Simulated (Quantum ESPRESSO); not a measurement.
**CeH3: parallel and opposed starts**

Does CeH3 prefer parallel or opposed moments, or none?

Main program and level: Quantum ESPRESSO 7.5; PBE with U = 6 eV on Ce f (atomic projectors); plane waves with SSSP 1.3 efficiency PBE potentials, no spin-orbit coupling.

## 1. The starting structure

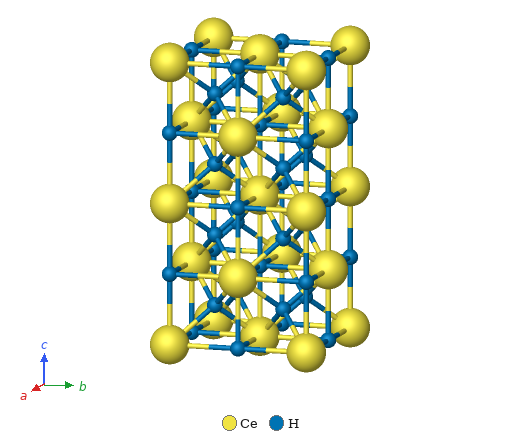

The starting structure, seen slightly off an axis (cerium yellow, hydrogen blue). 1×1×2 cells are drawn. This picture shows the conventional cell, with its axes. Some periodic images of atoms are drawn too.

The cell comes from Materials Project 2023-11-01, a database of computed structures, and need not be the stable phase.

## 2. Run 1 (ferro +)

The signs are those of the starting moments on the seeded atoms, the atoms that are given a moment.

File pw.in:

```
&CONTROL
  calculation = 'scf'
  prefix = 'pwscf'
  outdir = './tmp'
  pseudo_dir = './pseudo'
  disk_io = 'nowf'
/
&SYSTEM
  ibrav = 0
  celldm(1) = 8
  nat = 4
  ntyp = 2
  ecutwfc = 60
  ecutrho = 480
  nbnd = 15
  occupations = 'smearing'
  smearing = 'fd'
  degauss = 0.00734986
  nspin = 2
  starting_magnetization(1) = 0.0833
  starting_magnetization(2) = 0
/
&ELECTRONS
  conv_thr = 8d-09
  electron_maxstep = 150
  mixing_beta = 0.3
/
ATOMIC_SPECIES
Ce    140.1160 Ce.paw.z_12.atompaw.wentzcovitch.v1.2.upf
H       1.0080 H.pbe-rrkjus_psl.1.0.0.UPF
CELL_PARAMETERS alat
   0.0000000000000    0.6432360213872    0.6432360213872
   0.6432360213872    0.0000000000000    0.6432360213872
   0.6432360213872    0.6432360213872    0.0000000000000
ATOMIC_POSITIONS crystal
Ce      0.0000000000    0.0000000000    0.0000000000
H       0.5000000000    0.5000000000    0.5000000000
H       0.7500000000    0.7500000000    0.7500000000
H       0.2500000000    0.2500000000    0.2500000000
K_POINTS automatic
8 8 8 0 0 0
HUBBARD {atomic}
U Ce-4f 6.0000
```

The run is started by

```console
$ OMP_NUM_THREADS=1 mpirun -n 2 pw.x -nk 2 -in pw.in > pw.out
```

Output:

```text
Program PWSCF v.7.5 starts

     file Ce.paw.z_12.atompaw.wentzcovitch.v1.2.upf: wavefunction(s)  6S 0P 5D 0D 4F 0F renormalized
     Message from routine setup:
     using ibrav=0 with symmetry is DISCOURAGED, use correct ibrav instead

     K-points division:     npool     =       2
     Subspace diagonalization in iterative solution of the eigenvalue problem:

     G-vector sticks info
     --------------------
     sticks:   dense  smooth     PW     G-vecs:    dense   smooth      PW
     Sum        1759     871    253                48359    16961    2741

     Using Slab Decomposition

     bravais-lattice index     =            0
     lattice parameter (alat)  =       8.0000  a.u.
     unit-cell volume          =     272.5279 (a.u.)^3
     number of atoms/cell      =            4
     number of atomic types    =            2
     number of electrons       =        15.00
     number of Kohn-Sham states=           15
     kinetic-energy cutoff     =      60.0000  Ry
     charge density cutoff     =     480.0000  Ry
     scf convergence threshold =      8.0E-09
     mixing beta               =       0.3000
     number of iterations used =            8  plain     mixing
     Exchange-correlation= PBE
                           (   1   4   3   4   0   0   0)
     Hubbard projectors: atomic
     Hubbard parameters of DFT+U (Dudarev formulation) in eV:
     U(Ce-4f) =  6.0000

     Internal variables: lda_plus_u =T, lda_plus_u_kind = 0

     Internal variables: orbital_resolved =F, hub_pot_fix =F, apply_U = F

     celldm(1)=   8.000000  celldm(2)=   0.000000  celldm(3)=   0.000000
     celldm(4)=   0.000000  celldm(5)=   0.000000  celldm(6)=   0.000000

     crystal axes: (cart. coord. in units of alat)
               a(1) = (   0.000000   0.643236   0.643236 )
               a(2) = (   0.643236   0.000000   0.643236 )
               a(3) = (   0.643236   0.643236   0.000000 )

     reciprocal axes: (cart. coord. in units 2 pi/alat)
               b(1) = ( -0.777320  0.777320  0.777320 )
               b(2) = (  0.777320 -0.777320  0.777320 )
               b(3) = (  0.777320  0.777320 -0.777320 )

     PseudoPot. # 1 for Ce read from file:
     Ce.paw.z_12.atompaw.wentzcovitch.v1.2.upf
     Pseudo is Projector augmented-wave + core cor, Zval = 12.0
     Generated using ATOMPAW code
     Shape of augmentation charge: BESSEL
     Using radial grid of 1102 points,  8 beta functions with:
                l(1) =   0
                l(2) =   0
                l(3) =   1
                l(4) =   1
                l(5) =   2
                l(6) =   2
                l(7) =   3
                l(8) =   3
     Q(r) pseudized with 0 coefficients

     PseudoPot. # 2 for H  read from file:
     H.pbe-rrkjus_psl.1.0.0.UPF
     Pseudo is Ultrasoft, Zval =  1.0
     Generated using "atomic" code by A. Dal Corso  v.5.1
     Using radial grid of  929 points,  2 beta functions with:
                l(1) =   0
                l(2) =   0
     Q(r) pseudized with 0 coefficients

     atomic species   valence    mass     pseudopotential
     Ce               12.00   140.11600     Ce( 1.00)
     H                 1.00     1.00800     H ( 1.00)

     Starting magnetic structure
     atomic species   magnetization
     Ce              0.083
     H               0.000

     48 Sym. Ops., with inversion, found

   Cartesian axes

     site n.     atom                  positions (alat units)
         1        Ce     tau(   1) = (   0.0000000   0.0000000   0.0000000  )
         2        H      tau(   2) = (   0.6432360   0.6432360   0.6432360  )
         3        H      tau(   3) = (   0.9648540   0.9648540   0.9648540  )
         4        H      tau(   4) = (   0.3216180   0.3216180   0.3216180  )

     number of k points=    29  Fermi-Dirac smearing, width (Ry)=  0.0073
                       cart. coord. in units 2pi/alat
        k(    1) = (   0.0000000   0.0000000   0.0000000), wk =   0.0019531
        k(    2) = (   0.0971650   0.0971650  -0.0971650), wk =   0.0156250
        k(    3) = (   0.1943299   0.1943299  -0.1943299), wk =   0.0156250
        k(    4) = (   0.2914949   0.2914949  -0.2914949), wk =   0.0156250
        k(    5) = (  -0.3886598  -0.3886598   0.3886598), wk =   0.0078125
        [... 24 further k-points ...]

     Dense  grid:    48359 G-vectors     FFT dimensions: (  54,  54,  54)

     Smooth grid:    16961 G-vectors     FFT dimensions: (  36,  36,  36)

     Generating pointlists ...
     new r_m :   0.2298 (alat units)  1.8383 (a.u.) for type    1
     new r_m :   0.2298 (alat units)  1.8383 (a.u.) for type    2

     Initial potential from superposition of free atoms

     starting charge      14.9930, renormalised to      15.0000

     STARTING HUBBARD OCCUPATIONS:

     =================== HUBBARD OCCUPATIONS ===================
     ------------------------ ATOM    1 ------------------------
     Tr[ns(  1)] (up, down, total) =   1.00000  0.00000  1.00000
     Atomic magnetic moment for atom   1 =   1.00000
     [... lines left out ...]
     Number of occupied Hubbard levels =    1.0000

     Atomic wfc used for Hubbard projectors are NOT orthogonalized

     Starting wfcs are   35 randomized atomic wfcs
     Checking if some PAW data can be deallocated...

     Self-consistent Calculation

     iteration #  1     ecut=    60.00 Ry     beta= 0.30
     Davidson diagonalization with overlap
     ethr =  1.00E-02,  avg # of iterations =  2.0

     =================== HUBBARD OCCUPATIONS ===================
     ------------------------ ATOM    1 ------------------------
     Tr[ns(  1)] (up, down, total) =   0.16777  0.08029  0.24806
     Atomic magnetic moment for atom   1 =   0.08748
     [... lines left out ...]
     Number of occupied Hubbard levels =    0.2481

     total energy              =    -485.36678813 Ry
     estimated scf accuracy    <       0.60858766 Ry

     total magnetization       =     0.39 Bohr mag/cell
     absolute magnetization    =     0.41 Bohr mag/cell

     iteration #  2     ecut=    60.00 Ry     beta= 0.30
     Davidson diagonalization with overlap
     ethr =  4.06E-03,  avg # of iterations =  1.5

     total energy              =    -485.44675356 Ry
     estimated scf accuracy    <       0.14704101 Ry

     total magnetization       =     1.02 Bohr mag/cell
     absolute magnetization    =     1.07 Bohr mag/cell

     iteration #  3     ecut=    60.00 Ry     beta= 0.30
     Davidson diagonalization with overlap
     ethr =  9.80E-04,  avg # of iterations =  2.6

     total energy              =    -485.47764746 Ry
     estimated scf accuracy    <       0.10370640 Ry

     total magnetization       =     0.95 Bohr mag/cell
     absolute magnetization    =     1.00 Bohr mag/cell

     [... further iterations left out ...]

     iteration # 27     ecut=    60.00 Ry     beta= 0.30
     Davidson diagonalization with overlap
     ethr =  1.27E-09,  avg # of iterations =  4.6

     negative rho (up, down):  0.000E+00 3.050E-03

     total energy              =    -485.45804271 Ry
     estimated scf accuracy    <       0.00000009 Ry

     total magnetization       =     0.94 Bohr mag/cell
     absolute magnetization    =     1.01 Bohr mag/cell

     iteration # 28     ecut=    60.00 Ry     beta= 0.30
     Davidson diagonalization with overlap
     ethr =  5.82E-10,  avg # of iterations =  3.1

     negative rho (up, down):  0.000E+00 3.044E-03

     total energy              =    -485.45804274 Ry
     estimated scf accuracy    <       0.00000002 Ry

     total magnetization       =     0.94 Bohr mag/cell
     absolute magnetization    =     1.01 Bohr mag/cell

     iteration # 29     ecut=    60.00 Ry     beta= 0.30
     Davidson diagonalization with overlap
     ethr =  1.58E-10,  avg # of iterations =  4.1

     negative rho (up, down):  0.000E+00 3.044E-03

     total energy              =    -485.45804276 Ry
     estimated scf accuracy    <       0.00000001 Ry

     total magnetization       =     0.94 Bohr mag/cell
     absolute magnetization    =     1.01 Bohr mag/cell

     iteration # 30     ecut=    60.00 Ry     beta= 0.30
     Davidson diagonalization with overlap
     ethr =  8.22E-11,  avg # of iterations =  3.0

     negative rho (up, down):  0.000E+00 3.045E-03

     Magnetic moment per site  (integrated on atomic sphere of radius R)
     atom   1 (R=0.230)  charge=  7.1554  magn=  0.7406
     atom   2 (R=0.230)  charge=  1.2370  magn= -0.0139
     atom   3 (R=0.230)  charge=  1.4602  magn=  0.0078
     atom   4 (R=0.230)  charge=  1.4602  magn=  0.0078

     End of self-consistent calculation

     =================== HUBBARD OCCUPATIONS ===================
     ------------------------ ATOM    1 ------------------------
     Tr[ns(  1)] (up, down, total) =   0.88438  0.10272  0.98710
     Atomic magnetic moment for atom   1 =   0.78166
     [... lines left out ...]
     Number of occupied Hubbard levels =    0.9871

     [... lines left out ...]
     the Fermi energy is    11.7520 ev

!    total energy              =    -485.45804277 Ry
     estimated scf accuracy    <          4.6E-09 Ry
     smearing contrib. (-TS)   =      -0.01641458 Ry
     internal energy E=F+TS    =    -485.44162818 Ry

     The total energy is F=E-TS. E is the sum of the following terms:
     one-electron contribution =      -2.48387861 Ry
     hartree contribution      =       9.74368027 Ry
     xc contribution           =     -15.83123827 Ry
     ewald contribution        =     -72.29154867 Ry
     Hubbard energy            =       0.19007918 Ry
     one-center paw contrib.   =    -404.76872208 Ry

     total magnetization       =     0.94 Bohr mag/cell
     absolute magnetization    =     1.01 Bohr mag/cell

     convergence has been achieved in  30 iterations

=------------------------------------------------------------------------------=
   JOB DONE.
=------------------------------------------------------------------------------=
```

Wall time 1.9 min (2 MPI ranks of Arm Neoverse V1, shared host); peak memory 0.63 GiB.

Spin moment in the atom's sphere by atom:

```tsv
atom	spin moment in the atom's sphere (μB)
Ce1	0.741
H2	-0.014
H3	0.008
H4	0.008
```

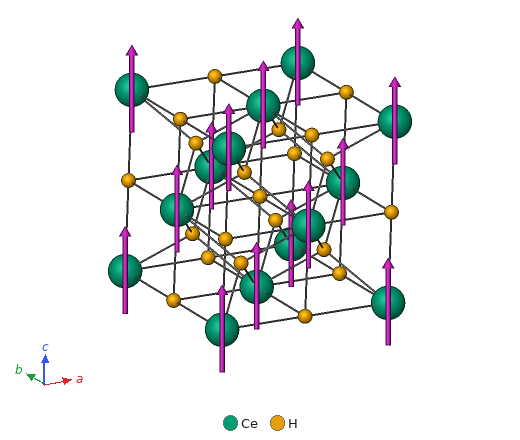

Spin moment in the atom's sphere as arrows, the longest 0.741 μB. Up and down stand for the sign. Arrows give size and sign along the axis of quantisation, drawn up and down the page. Some periodic images of atoms are drawn too.

Numbers from this step:

```
smearing term TS       : 0.2233 eV
magnetization          : 0.937 μB
absolute magnetization : 1.013 μB
final state            : ferromagnetic
```

[end of part 1 of 2]

[Logs and program files are shortened in this print: banners, set-up blocks, solver, clock and traceback lines can be left out without a mark of their own.]

[Logs are printed without paths, hosts, clocks, repeated set-up lines and the standing remarks that a program may print on its own settings, such as how far it seeks lower states.]

[Hosts, paths, dates, database ids (printed as entryN), source tags and the programs' standing remarks are cut or masked in the printed files.]

[Where a cell is said to come from a database of computed structures, the database is the Materials Project.]
